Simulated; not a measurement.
## Single-point calculation, with input and output: GaN

System: GaN (4 atoms in the cell).
Method: DFT PBEsol, scalar-relativistic, plane waves, PAW, no spin polarisation.

The structure derives from an entry of the Crystallography Open Database. Figures and captions count atoms from 1; the log counts them from 0 in places.

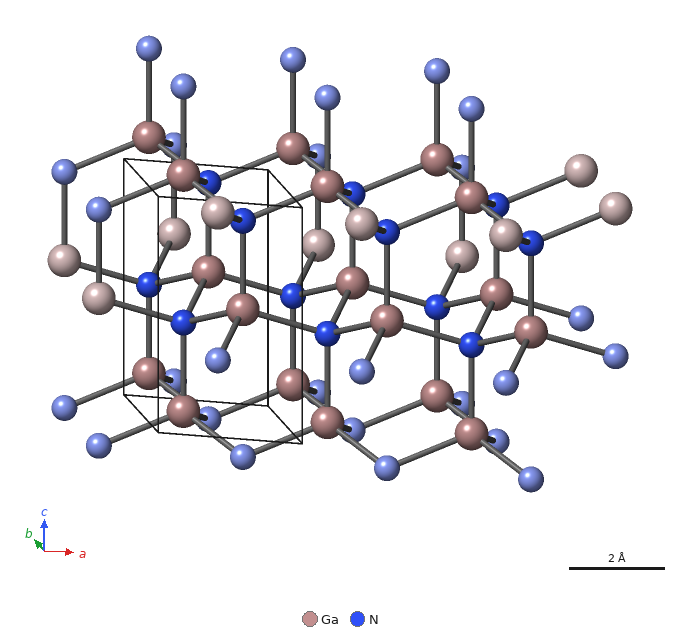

The structure (ball-and-stick view of the cell of the calculation, repeated 3 × 2 × 1, seen slightly off an axis; neighbours outside the cell are drawn fainter). Near neighbours in the crystal (not all of them lie inside the picture): Ga has 4 N at 1.94 to 1.95 Å; N has 4 Ga at 1.94 to 1.95 Å.

Input:
```yaml
crystal:
  lattice:
    - [3.1799996605, 0.0, 0.0]
    - [-1.5899998303, 2.75396049, 0.0]
    - [0.0, 0.0, 5.166]
  atoms:
    - { symbol: Ga, position: [0.3333333333, 0.6666666667, 0.0] }
    - { symbol: Ga, position: [0.6666666667, 0.3333333333, 0.5] }
    - { symbol: "N", position: [0.3333333333, 0.6666666667, 0.375] }
    - { symbol: "N", position: [0.6666666667, 0.3333333333, 0.875] }
basis:
  ecutwfc: 420
kpoints:
  mp_grid: { grid: [6, 6, 4] }
hamiltonian:
  xc: pbesol
scf:
  occupations: { method: gaussian, width: 0.1 }
output:
  forces: true
  stress: true
  eigenvalues: true
```

Run as:
```bash
dft run input.yaml --threads 2 --pin off --max-ram 6144MiB --backend cpu --events-out ev --progress --plain --runs-dir out
```

The program's output:
```
Engine: dft, x86_64-unknown-linux-gnu
Pseudopotentials: kind: paw
Pseudopotential: Ga, paw, valence charge 13, recommended cutoff 420 eV (normal), Ga.paw
Pseudopotential: N, paw, valence charge 5, recommended cutoff 420 eV (normal), N.paw
Functional definition: PBEsol
  exchange = pbesol_x
  correlation = pbesol_c
Crystal: 4 atoms, lattice volume = 45.242 Å³
Basis set: ecut = 420 eV, 881 PW (Γ), exchange–correlation on 48×48×72 points (8 copies of the dense FFT grid, shifted against one another)
Bands: 22, of which v1, the nominal top of the filled ones, is band 18 counted from 1 (17 counted from 0)
Symmetry: 12 space group operations
Space group: P63mc (ITA 186), of the structure as read, at distance tolerance 3.6e-5 Å
k-points: 21 of 144 (time reversal used)
Non-local potential: Ga, projectors of the file, l = 0: 2, l = 1: 2, l = 2: 3, l = 3: 1
Non-local potential: N, projectors of the file, l = 0: 2, l = 1: 2, l = 2: 1
PAW form: soft (Blöchl's): semilocal exchange-correlation on the pseudo side does not see the compensation charge
PAW frozen core: Ga, regenerated for the run's functional, and the local potential with it (the file was generated under x = pbe(κ = 0.804, μ = 0.2195149727645171), c = pbe(β = 0.06672455060314922))
PAW frozen core: N, regenerated for the run's functional, and the local potential with it (the file was generated under x = pbe(κ = 0.804, μ = 0.2195149727645171), c = pbe(β = 0.06672455060314922))
PAW one-centre angular grid: Ga, 590 points (default); XC on 64 Gauss nodes
PAW one-centre angular grid: N, 110 points (default); XC on 64 Gauss nodes
Initial density: superposition of atomic densities (neutral atoms: chi_scale 0, normalization atom), corrected by the library's trained network
Initial wavefunctions: pseudopotential atomic-orbital guess
Functional: x = pbesol(κ = 0.804, μ = 0.12345679012345678), c = pbesol(β = 0.046)
SCF iter   1: F=—  HF=-8245.706296 eV  |F-HF|=—  |Δ(HF+E_count)|=         —  Δρ=1.25e-2  dr2=6.84e-2  ethr=1.77e-3  ⟨swp⟩=4.7  Hψ=1810  notcnv=0
preconditioner: auto → Resta (q_TF=auto, 2.626 Å⁻¹)  ε∞=5.0  [insulator: Δε(μ)=1.813 eV  Ē_g=16.532 eV  σ=0.100 eV  W_gap=1.00  n_scr=22 (ndim 8)  ℏωp=33.1 eV  f_vac=0.008  D(μ)=0.00/eV (n_scr^D=0)  ε∞_Penn≈5.0]
SCF iter   2: F=—  HF=-8245.686907 eV  |F-HF|=—  |Δ(HF+E_count)|=   1.94e-2  Δρ=1.88e-3  dr2=1.64e-3  ethr=1.90e-4  ⟨swp⟩=2.1  Hψ=810  notcnv=0
SCF iter   3: F=—  HF=-8245.686707 eV  |F-HF|=—  |Δ(HF+E_count)|=   1.99e-4  Δρ=8.68e-4  dr2=2.51e-4  ethr=4.56e-6  ⟨swp⟩=2.1  Hψ=596  notcnv=0
SCF iter   4: F=—  HF=-8245.686727 eV  |F-HF|=—  |Δ(HF+E_count)|=   2.02e-5  Δρ=1.35e-4  dr2=9.78e-6  ethr=6.96e-7  ⟨swp⟩=2.0  Hψ=840  notcnv=0
SCF iter   5: F=—  HF=-8245.686710 eV  |F-HF|=—  |Δ(HF+E_count)|=   1.71e-5  Δρ=1.02e-4  dr2=2.84e-6  ethr=2.72e-8  ⟨swp⟩=2.0  Hψ=836  notcnv=0
SCF iter   6: F=—  HF=-8245.686711 eV  |F-HF|=—  |Δ(HF+E_count)|=   1.31e-6  Δρ=2.46e-5  dr2=1.84e-7  ethr=7.89e-9  ⟨swp⟩=2.0  Hψ=792  notcnv=0
SCF iter   7: F=-8245.686712 eV  HF=-8245.686712 eV  |F-HF|=5.53e-9  |Δ(HF+E_count)|=   1.18e-7  Δρ=3.38e-6  dr2=5.47e-9  ethr=2.78e-10  ⟨swp⟩=4.3  Hψ=1715  notcnv=0
SCF 1 converged in 7 iterations: F = -8245.686712 eV  dr2 = 5.47e-9
  greatest PAW one-centre occupation: 0.995 electrons in one spin orbital (limit 2), on the Ga atom at site 1 (counted from 0), in its partial waves of l = 2
```

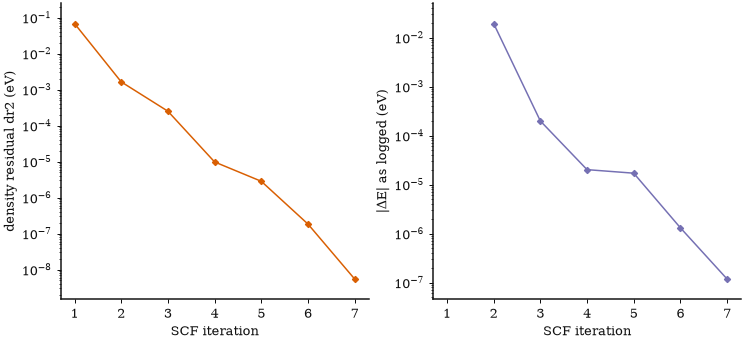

Convergence of the self-consistent field: density residual dr2 and size of the energy change against the SCF iteration. The residual falls at every step.

```
SCF converged after 7 iterations
Free energy (F): -8245.686712 eV
Harris-Foulkes:  -8245.686712 eV  (|F-HF|=5.53e-9)
Internal energy: -8245.686712 eV  (E = F + TS)
E sigma→0 (E₀):  -8245.686712 eV
Fermi energy:    10.669135 eV
--- Per-component energies (eV) ---
  E_band       = -10.468228
  E_kinetic    = 494.030057
  E_local      = -3889.019039  (includes V_loc(G=0)·N_el)
  E_nonlocal   = 951.099162
  E_hartree    = 1787.887130
  E_xc         = -255.580720
  E_vxc        = -267.991231  (∫ρ·V_xc dr)
  E_paw        = -4152.058538  (= ΣΔE_a)
  E_vpaw       = -874.362002  (= ΣTr[D̂ρ^β])
  E_aug_tail   = 0.000042  (compensation charges beyond the density's cutoff)
  E_ewald      = -3183.826958
  E_core_change = 1.782153  (= ΣΔE_core)
  E_smearing   = -0.000000  (= −TS)
  E_closure    = -0.000000  (closes the sum)
  Σ components = -8245.686712   (vs F -8245.686712, Δ=0.00e0)
--- Forces (eV/Å), atoms counted from 1 ---
  atom   1  Ga     0.00000000     0.00000000    -0.13323129
  atom   2  Ga     0.00000000    -0.00000000    -0.13323129
  atom   3  N     -0.00000000     0.00000000     0.13322892
  atom   4  N     -0.00000000    -0.00000000     0.13322892
  max |Σ_I F_I| component: 4.72e-6 eV/Å
--- Stress (GPa, compression-positive) ---
        0.333950       0.000000      -0.000000
        0.000000       0.333950      -0.000000
       -0.000000      -0.000000       2.370326
  P = ⅓ Tr σ = 1.0127 GPa (10.127 kbar)
--- Band table (eV; the first three rows and the last of 21) ---
  k-point 0: bands = ["-6.3491", "-5.3924", "-3.7877", "-3.7656", "-3.7656", "-3.7013", "-3.7013", "-3.5081", "-3.5081", "-3.4050", "-3.4050", "-2.1256", "2.4935", "8.6403", "8.6403", "9.6523", "9.7141", "9.7141", "11.6205", "13.9304", "18.8608", "19.5293"]
  k-point 1: bands = ["-6.1664", "-5.4696", "-3.7619", "-3.7619", "-3.7333", "-3.7160", "-3.7160", "-3.4877", "-3.4877", "-3.4153", "-3.4153", "-2.7059", "3.5878", "8.1443", "8.7899", "8.7899", "9.5496", "9.5496", "12.8135", "14.0386", "18.4708", "19.2275"]
  k-point 2: bands = ["-5.7612", "-5.7612", "-3.7442", "-3.7442", "-3.7442", "-3.7442", "-3.4467", "-3.4467", "-3.4467", "-3.4467", "-3.4405", "-3.4405", "5.8069", "5.8069", "9.1631", "9.1631", "9.1631", "9.1631", "13.9363", "13.9363", "18.1436", "18.1436"]
  k-point 20: bands = ["-5.2226", "-5.2226", "-3.6483", "-3.6483", "-3.6287", "-3.6287", "-3.4875", "-3.4875", "-3.4621", "-3.4621", "-1.6847", "-1.6847", "3.4524", "3.4524", "5.4227", "5.4227", "8.1910", "8.1910", "16.1124", "16.1124", "16.9118", "16.9118"]
```

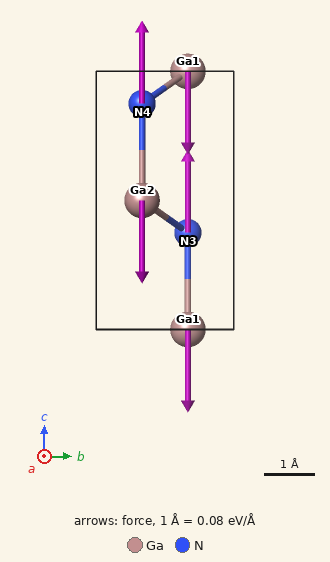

Forces on the atoms as pink arrows (ball-and-stick view of the cell of the calculation, along the a axis; atoms are numbered from 1 in the order of the input). The largest act on Ga1, Ga2 (0.13 eV/Å); N3, N4 (0.13 eV/Å). The geometry is not a stationary point of this energy.

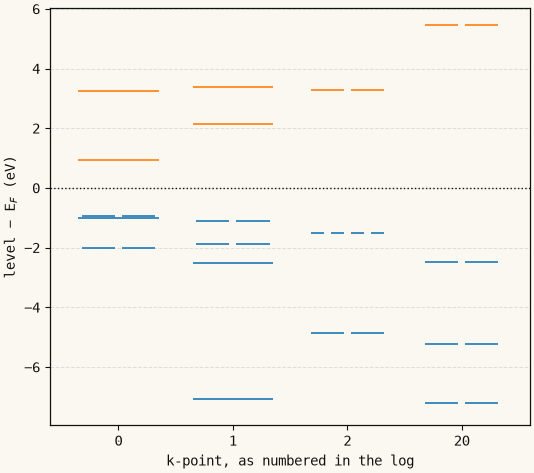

Kohn–Sham levels near the Fermi level (dotted) at the few k-points that the log prints; levels within 0.02 eV of each other stand side by side. Among these points the highest filled and lowest empty levels are 1.91 eV apart, which is the gap on the mesh.

Summary:

- outcome: converged
- space group (tolerance 0.01 Å): P6₃mc (186)
- electrons treated: 36
- free energy: −8245.6867 eV
- Fermi energy: 10.669 eV
- gap on the k-point mesh: 1.91 eV
- pressure: 1.01 GPa
- largest force (length of the vector): 0.133 eV/Å
- hardware: 2 threads of Intel Xeon (Granite Rapids), 32 GiB of memory available, shared host
- wall time: 0.66 s (CPU time 1.2 s)
- peak memory: 0.37 GiB
